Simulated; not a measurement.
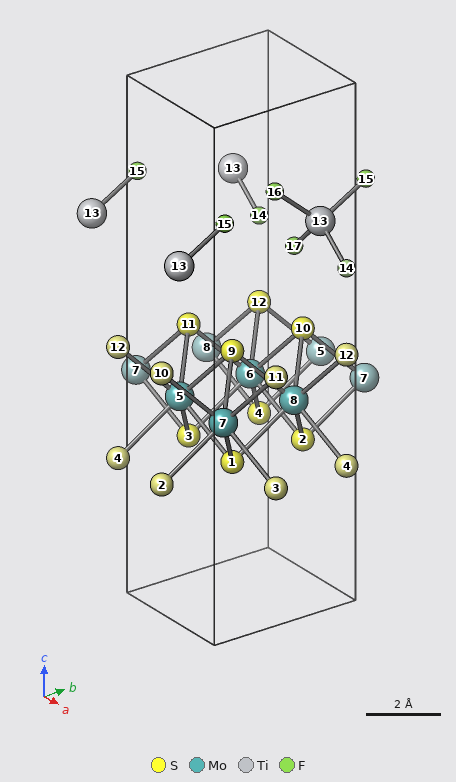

Fig. 1: The starting structure (ball-and-stick view of the cell of the calculation, with the vacuum cut short, seen slightly off an axis; neighbours outside the cell are drawn fainter; atoms are numbered from 1 in the order of the input). An atom can appear more than once, as a periodic image.

## Geometry relaxation of TiMo4S8F4 (part 1 of 3)

TiMo4S8F4 (slab, 17 atoms in the cell), computed with DFT PBE+D3(BJ), scalar-relativistic, plane waves, PAW, no spin polarisation.

The structure derives from an entry of the Crystallography Open Database. The input holds or restrains some coordinates. Forces given for the steps count only the free coordinates. It belongs to a series of runs on one base structure; here: 1 TiF4 a cell, flat, over a top S site. Figures and captions count atoms from 1; the log counts them from 0 in places.

What the program printed
```
Engine: dft, x86_64-unknown-linux-gnu
Pseudopotentials: kind: paw
Pseudopotential: S, paw, valence charge 6, recommended cutoff 420 eV (normal), S.paw
Pseudopotential: Mo, paw, valence charge 14, recommended cutoff 420 eV (normal), Mo.paw
Pseudopotential: Ti, paw, valence charge 12, recommended cutoff 420 eV (normal), Ti.paw
Pseudopotential: F, paw, valence charge 7, recommended cutoff 420 eV (normal), F.paw
Functional definition: PBE
  parameter kappa = 0.804
  parameter beta = 0.06672455060314922
  exchange = pbe_x(kappa = kappa, mu = beta*pi^2/3)
  correlation = pbe_c(beta = beta)
Crystal: 17 atoms, lattice volume = 797.543 Å³
Basis set: ecut = 420 eV, 15593 PW (Γ), exchange–correlation on 90×90×320 points (8 copies of the dense FFT grid, shifted against one another)
Bands: 89, of which v1, the nominal top of the filled ones, is band 72 counted from 1 (71 counted from 0)
Symmetry: 1 space group operations
Space group: P1 (ITA 1), of the structure as read, at distance tolerance 9.3e-5 Å
k-points: 5 of 9 (time reversal used)
Non-local potential: S, projectors of the file, l = 0: 2, l = 1: 2, l = 2: 2
Non-local potential: Mo, projectors of the file, l = 0: 3, l = 1: 2, l = 2: 2, l = 3: 1
Non-local potential: Ti, projectors of the file, l = 0: 3, l = 1: 2, l = 2: 3, l = 3: 1
Non-local potential: F, projectors of the file, l = 0: 2, l = 1: 2, l = 2: 1
PAW form: soft (Blöchl's): semilocal exchange-correlation on the pseudo side does not see the compensation charge
PAW one-centre angular grid: S, 110 points (default); XC on 64 Gauss nodes
PAW one-centre angular grid: Mo, 590 points (default); XC on 64 Gauss nodes
PAW one-centre angular grid: Ti, 590 points (default); XC on 64 Gauss nodes
PAW one-centre angular grid: F, 110 points (default); XC on 64 Gauss nodes
Initial density: superposition of atomic densities (neutral atoms: chi_scale 0, normalization atom), corrected by the library's trained network
Initial wavefunctions: pseudopotential atomic-orbital guess
Functional: x = pbe(κ = 0.804, μ = 0.2195149727645171), c = pbe(β = 0.06672455060314922)
SCF iter   1: F=—  HF=-32793.373606 eV  |F-HF|=—  |Δ(HF+E_count)|=         —  Δρ=3.51e-3  dr2=2.16e-1  ethr=1.77e-3  p=-0.159 e·Å  D=-3.60e-2 V/Å  ΔV_dip=0.83 eV  dr2_dipole=5.36e-2  V_vac-E_F(+/−)=6.01/5.17 eV  ⟨swp⟩=7.8  Hψ=1955  notcnv=0
efield: sawtooth ramp at fractional position 0.9897 (placed from the atoms, in the widest stretch of the axis that holds none; the zero of the levels goes with the place), width 0.0400; the density the first Hamiltonian is built on has a dipole p = -0.159 e·Å; the dipole correction subtracts the counter field D = -3.60e-2 V/Å, which shifts the + side's vacuum level by +0.83 eV against the − side's; the planar-averaged density in the ramp window peaks in size at 5.3e-5 e/Å³
preconditioner: auto → Resta (q_TF=auto, 2.051 Å⁻¹)  ε∞=3.7  [insulator: Δε(μ)=1.744 eV  Ē_g=7.782 eV  σ=0.050 eV  W_gap=1.00  n_scr=110 (ndim 8)  ℏωp=12.9 eV  f_vac=0.623  D(μ)=0.00/eV (n_scr^D=0)  ε∞_Penn≈3.7  vacuum switching on, ρ_ref=4.4e-3 e/Å³]
SCF iter   2: F=—  HF=-32793.349567 eV  |F-HF|=—  |Δ(HF+E_count)|=   2.40e-2  Δρ=2.37e-3  dr2=9.55e-2  ethr=1.50e-4  p=-0.050 e·Å  D=-1.12e-2 V/Å  ΔV_dip=0.26 eV  dr2_dipole=2.51e-4  V_vac-E_F(+/−)=5.39/5.13 eV  ⟨swp⟩=2.2  Hψ=732  notcnv=0  defer=47
SCF iter   3: F=—  HF=-32793.342739 eV  |F-HF|=—  |Δ(HF+E_count)|=   6.83e-3  Δρ=1.49e-3  dr2=6.39e-2  ethr=6.64e-5  p=-0.032 e·Å  D=-7.32e-3 V/Å  ΔV_dip=0.17 eV  dr2_dipole=1.33e-2  V_vac-E_F(+/−)=5.26/5.09 eV  ⟨swp⟩=2.0  Hψ=620  notcnv=0  defer=47
SCF iter   4: F=—  HF=-32793.333257 eV  |F-HF|=—  |Δ(HF+E_count)|=   9.48e-3  Δρ=7.14e-4  dr2=9.96e-3  ethr=4.43e-5  p=0.036 e·Å  D=8.16e-3 V/Å  ΔV_dip=-0.19 eV  dr2_dipole=2.37e-5  V_vac-E_F(+/−)=4.99/5.18 eV  ⟨swp⟩=3.2  Hψ=597  notcnv=0  defer=47
SCF iter   5: F=—  HF=-32793.332542 eV  |F-HF|=—  |Δ(HF+E_count)|=   7.15e-4  Δρ=4.65e-4  dr2=3.75e-3  ethr=6.92e-6  p=0.044 e·Å  D=9.99e-3 V/Å  ΔV_dip=-0.23 eV  dr2_dipole=2.01e-6  V_vac-E_F(+/−)=4.95/5.19 eV  ⟨swp⟩=2.6  Hψ=677  notcnv=0  defer=47
SCF iter   6: F=—  HF=-32793.332486 eV  |F-HF|=—  |Δ(HF+E_count)|=   5.59e-5  Δρ=2.18e-4  dr2=6.20e-4  ethr=2.60e-6  p=0.045 e·Å  D=1.03e-2 V/Å  ΔV_dip=-0.24 eV  dr2_dipole=8.16e-6  V_vac-E_F(+/−)=4.95/5.19 eV  ⟨swp⟩=2.0  Hψ=473  notcnv=0  defer=47
SCF iter   7: F=—  HF=-32793.332549 eV  |F-HF|=—  |Δ(HF+E_count)|=   6.26e-5  Δρ=8.60e-5  dr2=1.34e-4  ethr=4.31e-7  p=0.049 e·Å  D=1.11e-2 V/Å  ΔV_dip=-0.26 eV  dr2_dipole=8.78e-6  V_vac-E_F(+/−)=4.94/5.20 eV  ⟨swp⟩=2.0  Hψ=593  notcnv=0  defer=47
SCF iter   8: F=-32793.332550 eV  HF=-32793.332549 eV  |F-HF|=1.05e-6  |Δ(HF+E_count)|=   4.91e-7  Δρ=3.22e-5  dr2=8.12e-6  ethr=2.78e-8  p=0.049 e·Å  D=1.11e-2 V/Å  ΔV_dip=-0.26 eV  dr2_dipole=3.68e-7  V_vac-E_F(+/−)=4.93/5.19 eV  ⟨swp⟩=18.8  Hψ=4748  notcnv=0
SCF 1 converged in 8 iterations: F = -32793.332550 eV  dr2 = 8.12e-6
  greatest PAW one-centre occupation: 0.999 electrons in one spin orbital (limit 2), on the Ti atom at site 12 (counted from 0), in its partial waves of l = 0
relax step   1: F+E_penalty+E_count = -32793.33255038 eV  Δ(F+E_penalty+E_count) = +0.000e0 eV  max|allowed force component| = 1.328e0 eV/Å  Δτ_max = 0.0000 Å  (8 SCF iters, dr2 threshold 4.00e-5 eV, accepted)
Initial density: handed on by an earlier stage of this run
Initial wavefunctions: those handed on with the density
iter 1 solved again at ethr=1.86e-4 eV; its pass at ethr=3.10e-3 eV (dr2=2.68e-1 eV) is discarded
SCF iter   1: F=—  HF=-32793.752165 eV  |F-HF|=—  |Δ(HF+E_count)|=         —  Δρ=7.24e-3  dr2=2.68e-1  ethr=1.86e-4  p=0.049 e·Å  D=1.11e-2 V/Å  ΔV_dip=-0.26 eV  dr2_dipole=5.25e-4  V_vac-E_F(+/−)=4.94/5.19 eV  ⟨swp⟩=1.6  Hψ=1657  notcnv=0  defer=48
efield: sawtooth ramp at fractional position 0.9897 (handed on by an earlier solve), width 0.0400; the density the first Hamiltonian is built on has a dipole p = 0.049 e·Å; the dipole correction subtracts the counter field D = 1.11e-2 V/Å, which shifts the + side's vacuum level by -0.26 eV against the − side's; the planar-averaged density in the ramp window peaks in size at 1.9e-6 e/Å³
preconditioner: auto → Resta (q_TF=auto, 2.051 Å⁻¹)  ε∞=3.7  [insulator: Δε(μ)=1.492 eV  Ē_g=7.811 eV  σ=0.050 eV  W_gap=1.00  n_scr=110 (ndim 8)  ℏωp=12.9 eV  f_vac=0.623  D(μ)=0.00/eV (n_scr^D=0)  ε∞_Penn≈3.7  vacuum switching on, ρ_ref=4.4e-3 e/Å³]
SCF iter   2: F=—  HF=-32793.701472 eV  |F-HF|=—  |Δ(HF+E_count)|=   5.07e-2  Δρ=4.05e-3  dr2=8.37e-2  ethr=1.86e-4  p=0.041 e·Å  D=9.21e-3 V/Å  ΔV_dip=-0.21 eV  dr2_dipole=2.83e-4  V_vac-E_F(+/−)=5.01/5.23 eV  ⟨swp⟩=2.2  Hψ=753  notcnv=0  defer=48
SCF iter   3: F=—  HF=-32793.698261 eV  |F-HF|=—  |Δ(HF+E_count)|=   3.21e-3  Δρ=2.79e-3  dr2=5.88e-2  ethr=5.81e-5  p=0.036 e·Å  D=8.25e-3 V/Å  ΔV_dip=-0.19 eV  dr2_dipole=4.75e-7  V_vac-E_F(+/−)=4.94/5.13 eV  ⟨swp⟩=2.0  Hψ=824  notcnv=0  defer=53
SCF iter   4: F=—  HF=-32793.690867 eV  |F-HF|=—  |Δ(HF+E_count)|=   7.39e-3  Δρ=6.77e-4  dr2=5.35e-3  ethr=4.09e-5  p=0.035 e·Å  D=8.04e-3 V/Å  ΔV_dip=-0.19 eV  dr2_dipole=1.01e-5  V_vac-E_F(+/−)=4.97/5.15 eV  ⟨swp⟩=2.0  Hψ=687  notcnv=0  defer=53
SCF iter   5: F=—  HF=-32793.690951 eV  |F-HF|=—  |Δ(HF+E_count)|=   8.42e-5  Δρ=4.77e-4  dr2=3.53e-3  ethr=3.71e-6  p=0.035 e·Å  D=7.89e-3 V/Å  ΔV_dip=-0.18 eV  dr2_dipole=5.59e-7  V_vac-E_F(+/−)=4.97/5.15 eV  ⟨swp⟩=2.0  Hψ=588  notcnv=0  defer=53
SCF iter   6: F=—  HF=-32793.690730 eV  |F-HF|=—  |Δ(HF+E_count)|=   2.21e-4  Δρ=2.18e-4  dr2=5.50e-4  ethr=2.45e-6  p=0.035 e·Å  D=7.86e-3 V/Å  ΔV_dip=-0.18 eV  dr2_dipole=1.66e-13  V_vac-E_F(+/−)=4.97/5.15 eV  ⟨swp⟩=2.0  Hψ=415  notcnv=0  defer=53
SCF iter   7: F=-32793.690657 eV  HF=-32793.690692 eV  |F-HF|=3.53e-5  |Δ(HF+E_count)|=   3.83e-5  Δρ=7.12e-5  dr2=6.17e-5  ethr=6.94e-8  p=0.035 e·Å  D=7.95e-3 V/Å  ΔV_dip=-0.18 eV  dr2_dipole=9.97e-7  V_vac-E_F(+/−)=4.96/5.15 eV  ⟨swp⟩=18.8  Hψ=4802  notcnv=0
SCF 2 converged in 7 iterations: F = -32793.690657 eV  dr2 = 6.17e-5
relax step   2: F+E_penalty+E_count = -32793.69065654 eV  Δ(F+E_penalty+E_count) = -3.581e-1 eV  max|allowed force component| = 4.414e-1 eV/Å  Δτ_max = 0.1945 Å  (7 SCF iters, dr2 threshold 1.00e-4 eV, accepted)
[... from here on the SCF iterations and repeated set-up lines of each step are left out, up to the last step ...]
SCF 3 converged in 7 iterations: F = -32793.823951 eV  dr2 = 1.02e-5
relax step   3: F+E_penalty+E_count = -32793.82395141 eV  Δ(F+E_penalty+E_count) = -1.333e-1 eV  max|allowed force component| = 1.464e-1 eV/Å  Δτ_max = 0.1972 Å  (7 SCF iters, dr2 threshold 1.22e-5 eV, accepted)
SCF 4 converged in 8 iterations: F = -32793.893774 eV  dr2 = 2.20e-6
relax step   4: F+E_penalty+E_count = -32793.89377382 eV  Δ(F+E_penalty+E_count) = -6.982e-2 eV  max|allowed force component| = 8.927e-2 eV/Å  Δτ_max = 0.1943 Å  (8 SCF iters, dr2 threshold 2.36e-6 eV, accepted)
SCF 5 converged in 10 iterations: F = -32793.925230 eV  dr2 = 4.96e-8
relax step   5: F+E_penalty+E_count = -32793.92522998 eV  Δ(F+E_penalty+E_count) = -3.146e-2 eV  max|allowed force component| = 5.661e-2 eV/Å  Δτ_max = 0.2000 Å  (10 SCF iters, accepted)
SCF 6 converged in 10 iterations: F = -32793.939976 eV  dr2 = 3.85e-8
relax step   6: F+E_penalty+E_count = -32793.93997633 eV  Δ(F+E_penalty+E_count) = -1.475e-2 eV  max|allowed force component| = 1.423e-1 eV/Å  Δτ_max = 0.1953 Å  (10 SCF iters, accepted)
SCF 7 converged in 7 iterations: F = -32793.945717 eV  dr2 = 5.77e-6
relax step   7: F+E_penalty+E_count = -32793.94571732 eV  Δ(F+E_penalty+E_count) = -5.741e-3 eV  max|allowed force component| = 2.672e-1 eV/Å  Δτ_max = 0.1951 Å  (7 SCF iters, dr2 threshold 8.14e-6 eV, accepted)
SCF 8 converged in 7 iterations: F = -32793.956813 eV  dr2 = 4.93e-6
relax step   8: F+E_penalty+E_count = -32793.95681282 eV  Δ(F+E_penalty+E_count) = -1.110e-2 eV  max|allowed force component| = 3.205e-1 eV/Å  Δτ_max = 0.1950 Å  (7 SCF iters, dr2 threshold 7.14e-5 eV, accepted)
SCF 9 converged in 7 iterations: F = -32793.968975 eV  dr2 = 4.00e-6
relax step   9: F+E_penalty+E_count = -32793.96897481 eV  Δ(F+E_penalty+E_count) = -1.216e-2 eV  max|allowed force component| = 2.660e-1 eV/Å  Δτ_max = 0.1925 Å  (7 SCF iters, dr2 threshold 1.00e-4 eV, accepted)
SCF 10 converged in 7 iterations: F = -32793.980167 eV  dr2 = 1.52e-5
relax step  10: F+E_penalty+E_count = -32793.98016662 eV  Δ(F+E_penalty+E_count) = -1.119e-2 eV  max|allowed force component| = 1.912e-1 eV/Å  Δτ_max = 0.1949 Å  (7 SCF iters, dr2 threshold 4.88e-5 eV, accepted)
SCF 11 converged in 7 iterations: F = -32793.989802 eV  dr2 = 4.63e-6
relax step  11: F+E_penalty+E_count = -32793.98980172 eV  Δ(F+E_penalty+E_count) = -9.635e-3 eV  max|allowed force component| = 1.799e-1 eV/Å  Δτ_max = 0.1941 Å  (7 SCF iters, dr2 threshold 1.89e-5 eV, accepted)
SCF 12 converged in 8 iterations: F = -32793.999205 eV  dr2 = 2.97e-6
relax step  12: F+E_penalty+E_count = -32793.99920538 eV  Δ(F+E_penalty+E_count) = -9.404e-3 eV  max|allowed force component| = 1.783e-1 eV/Å  Δτ_max = 0.1965 Å  (8 SCF iters, dr2 threshold 1.67e-5 eV, accepted)
SCF 13 converged in 7 iterations: F = -32794.008666 eV  dr2 = 6.33e-6
relax step  13: F+E_penalty+E_count = -32794.00866599 eV  Δ(F+E_penalty+E_count) = -9.461e-3 eV  max|allowed force component| = 2.114e-1 eV/Å  Δτ_max = 0.1986 Å  (7 SCF iters, dr2 threshold 2.81e-5 eV, accepted)
SCF 14 converged in 7 iterations: F = -32794.018838 eV  dr2 = 2.62e-5
relax step  14: F+E_penalty+E_count = -32794.01883794 eV  Δ(F+E_penalty+E_count) = -1.017e-2 eV  max|allowed force component| = 2.269e-1 eV/Å  Δτ_max = 0.1994 Å  (7 SCF iters, dr2 threshold 4.39e-5 eV, accepted)
SCF 15 converged in 7 iterations: F = -32794.029840 eV  dr2 = 1.11e-5
relax step  15: F+E_penalty+E_count = -32794.02983965 eV  Δ(F+E_penalty+E_count) = -1.100e-2 eV  max|allowed force component| = 2.021e-1 eV/Å  Δτ_max = 0.1969 Å  (7 SCF iters, dr2 threshold 5.15e-5 eV, accepted)
SCF 16 converged in 7 iterations: F = -32794.041008 eV  dr2 = 2.16e-5
relax step  16: F+E_penalty+E_count = -32794.04100818 eV  Δ(F+E_penalty+E_count) = -1.117e-2 eV  max|allowed force component| = 9.412e-2 eV/Å  Δτ_max = 0.1949 Å  (7 SCF iters, dr2 threshold 3.24e-5 eV, accepted)
SCF 17 converged in 8 iterations: F = -32794.048920 eV  dr2 = 1.73e-6
relax step  17: F+E_penalty+E_count = -32794.04892009 eV  Δ(F+E_penalty+E_count) = -7.912e-3 eV  max|allowed force component| = 1.780e-1 eV/Å  Δτ_max = 0.1954 Å  (8 SCF iters, dr2 threshold 1.92e-6 eV, accepted)
SCF 18 converged in 8 iterations: F = -32794.055014 eV  dr2 = 1.92e-6
relax step  18: F+E_penalty+E_count = -32794.05501368 eV  Δ(F+E_penalty+E_count) = -6.094e-3 eV  max|allowed force component| = 1.796e-1 eV/Å  Δτ_max = 0.1951 Å  (8 SCF iters, dr2 threshold 6.88e-6 eV, accepted)
SCF 19 converged in 7 iterations: F = -32794.063218 eV  dr2 = 1.68e-5
relax step  19: F+E_penalty+E_count = -32794.06321817 eV  Δ(F+E_penalty+E_count) = -8.204e-3 eV  max|allowed force component| = 1.247e-1 eV/Å  Δτ_max = 0.1953 Å  (7 SCF iters, dr2 threshold 3.23e-5 eV, accepted)
SCF 20 converged in 9 iterations: F = -32794.072454 eV  dr2 = 2.42e-6
relax step  20: F+E_penalty+E_count = -32794.07245383 eV  Δ(F+E_penalty+E_count) = -9.236e-3 eV  max|allowed force component| = 4.262e-2 eV/Å  Δτ_max = 0.1926 Å  (9 SCF iters, dr2 threshold 7.49e-6 eV, accepted)
SCF 21 converged in 10 iterations: F = -32794.079641 eV  dr2 = 4.54e-8
relax step  21: F+E_penalty+E_count = -32794.07964088 eV  Δ(F+E_penalty+E_count) = -7.187e-3 eV  max|allowed force component| = 4.477e-2 eV/Å  Δτ_max = 0.1936 Å  (10 SCF iters, accepted)
SCF 22 converged in 10 iterations: F = -32794.085122 eV  dr2 = 7.63e-8
relax step  22: F+E_penalty+E_count = -32794.08512203 eV  Δ(F+E_penalty+E_count) = -5.481e-3 eV  max|allowed force component| = 3.532e-2 eV/Å  Δτ_max = 0.1942 Å  (10 SCF iters, accepted)
SCF 23 converged in 10 iterations: F = -32794.087939 eV  dr2 = 3.79e-8
relax step  23: F+E_penalty+E_count = -32794.08793945 eV  Δ(F+E_penalty+E_count) = -2.817e-3 eV  max|allowed force component| = 2.036e-2 eV/Å  Δτ_max = 0.1947 Å  (10 SCF iters, accepted)
SCF iter   1: F=—  HF=-32794.095052 eV  |F-HF|=—  |Δ(HF+E_count)|=         —  Δρ=2.31e-3  dr2=2.61e-2  ethr=1.94e-4  p=-0.082 e·Å  D=-1.85e-2 V/Å  ΔV_dip=0.43 eV  dr2_dipole=1.32e-6  V_vac-E_F(+/−)=5.46/5.03 eV  ⟨swp⟩=3.6  Hψ=973  notcnv=0  defer=47
efield: sawtooth ramp at fractional position 0.9897 (handed on by an earlier solve), width 0.0400; the density the first Hamiltonian is built on has a dipole p = -0.082 e·Å; the dipole correction subtracts the counter field D = -1.85e-2 V/Å, which shifts the + side's vacuum level by +0.43 eV against the − side's; the planar-averaged density in the ramp window peaks in size at 2.8e-6 e/Å³
preconditioner: auto → Resta (q_TF=auto, 2.051 Å⁻¹)  ε∞=3.8  [insulator: Δε(μ)=1.776 eV  Ē_g=7.752 eV  σ=0.050 eV  W_gap=1.00  n_scr=110 (ndim 8)  ℏωp=12.9 eV  f_vac=0.619  D(μ)=0.00/eV (n_scr^D=0)  ε∞_Penn≈3.8  vacuum switching on, ρ_ref=4.4e-3 e/Å³]
SCF iter   2: F=—  HF=-32794.088928 eV  |F-HF|=—  |Δ(HF+E_count)|=   6.12e-3  Δρ=1.18e-3  dr2=6.31e-3  ethr=1.82e-5  p=-0.082 e·Å  D=-1.87e-2 V/Å  ΔV_dip=0.43 eV  dr2_dipole=4.73e-7  V_vac-E_F(+/−)=5.46/5.03 eV  ⟨swp⟩=2.0  Hψ=755  notcnv=0  defer=47
SCF iter   3: F=—  HF=-32794.088761 eV  |F-HF|=—  |Δ(HF+E_count)|=   1.67e-4  Δρ=8.06e-4  dr2=4.14e-3  ethr=4.38e-6  p=-0.081 e·Å  D=-1.84e-2 V/Å  ΔV_dip=0.43 eV  dr2_dipole=7.80e-6  V_vac-E_F(+/−)=5.45/5.03 eV  ⟨swp⟩=2.0  Hψ=746  notcnv=0  defer=47
SCF iter   4: F=—  HF=-32794.088016 eV  |F-HF|=—  |Δ(HF+E_count)|=   7.44e-4  Δρ=1.88e-4  dr2=2.09e-4  ethr=2.88e-6  p=-0.082 e·Å  D=-1.86e-2 V/Å  ΔV_dip=0.43 eV  dr2_dipole=5.05e-7  V_vac-E_F(+/−)=5.46/5.03 eV  ⟨swp⟩=2.0  Hψ=637  notcnv=0  defer=47
SCF iter   5: F=—  HF=-32794.088043 eV  |F-HF|=—  |Δ(HF+E_count)|=   2.63e-5  Δρ=1.19e-4  dr2=1.77e-4  ethr=1.45e-7  p=-0.082 e·Å  D=-1.85e-2 V/Å  ΔV_dip=0.43 eV  dr2_dipole=2.83e-7  V_vac-E_F(+/−)=5.46/5.03 eV  ⟨swp⟩=2.0  Hψ=673  notcnv=0  defer=47
SCF iter   6: F=—  HF=-32794.088030 eV  |F-HF|=—  |Δ(HF+E_count)|=   1.23e-5  Δρ=3.66e-5  dr2=1.29e-5  ethr=1.23e-7  p=-0.082 e·Å  D=-1.86e-2 V/Å  ΔV_dip=0.43 eV  dr2_dipole=2.10e-8  V_vac-E_F(+/−)=5.46/5.03 eV  ⟨swp⟩=2.0  Hψ=582  notcnv=0  defer=47
SCF iter   7: F=—  HF=-32794.088179 eV  |F-HF|=—  |Δ(HF+E_count)|=   1.49e-4  Δρ=1.66e-5  dr2=1.63e-6  ethr=8.95e-9  p=-0.082 e·Å  D=-1.86e-2 V/Å  ΔV_dip=0.43 eV  dr2_dipole=6.68e-11  V_vac-E_F(+/−)=5.46/5.03 eV  ⟨swp⟩=2.2  Hψ=734  notcnv=0  defer=47
SCF iter   8: F=—  HF=-32794.088180 eV  |F-HF|=—  |Δ(HF+E_count)|=   5.35e-7  Δρ=6.33e-6  dr2=2.38e-7  ethr=1.13e-9  p=-0.082 e·Å  D=-1.86e-2 V/Å  ΔV_dip=0.43 eV  dr2_dipole=1.98e-9  V_vac-E_F(+/−)=5.46/5.03 eV  ⟨swp⟩=2.0  Hψ=591  notcnv=0  defer=47
SCF iter   9: F=-32794.088180 eV  HF=-32794.088180 eV  |F-HF|=5.96e-8  |Δ(HF+E_count)|=   1.60e-7  Δρ=3.13e-6  dr2=9.49e-8  ethr=6.94e-11  p=-0.082 e·Å  D=-1.86e-2 V/Å  ΔV_dip=0.43 eV  dr2_dipole=3.02e-9  V_vac-E_F(+/−)=5.46/5.03 eV  ⟨swp⟩=18.6  Hψ=3613  notcnv=0
SCF 24 converged in 9 iterations: F = -32794.088180 eV  dr2 = 9.49e-8
relax step  24: F+E_penalty+E_count = -32794.08817986 eV  Δ(F+E_penalty+E_count) = -2.404e-4 eV  max|allowed force component| = 2.073e-2 eV/Å  Δτ_max = 0.0661 Å  (9 SCF iters, accepted)
```

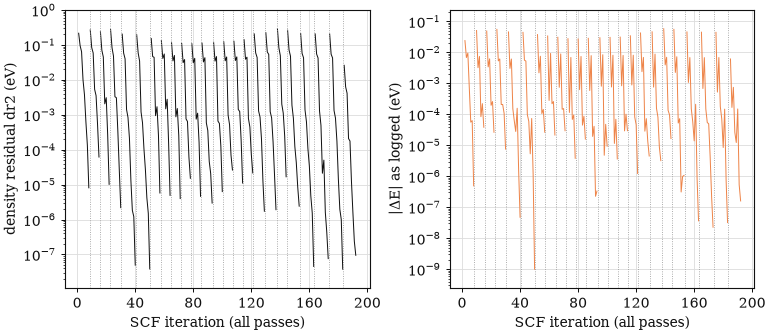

Fig. 2: Convergence of the self-consistent field: density residual dr2 and size of the energy change against the SCF iteration. The dotted lines part the SCF passes of the relaxation: geometry steps, rejected trials and re-solves on a re-selected basis. The 24 passes take 7 to 10 iterations each, 192 in all.

Cost: the PBE+D3(BJ) relaxation behind this (17 atoms in its input) took 5.6 min (wall time) on 4 threads of Intel Xeon Platinum 8488C (Sapphire Rapids), with a peak memory of 1.8 GiB. Command: `dft run input.yaml --threads 4 --pin off --max-ram 10240MiB --backend cpu --events-out ev --progress --plain --runs-dir out`. The host was shared, and the program was a development build.
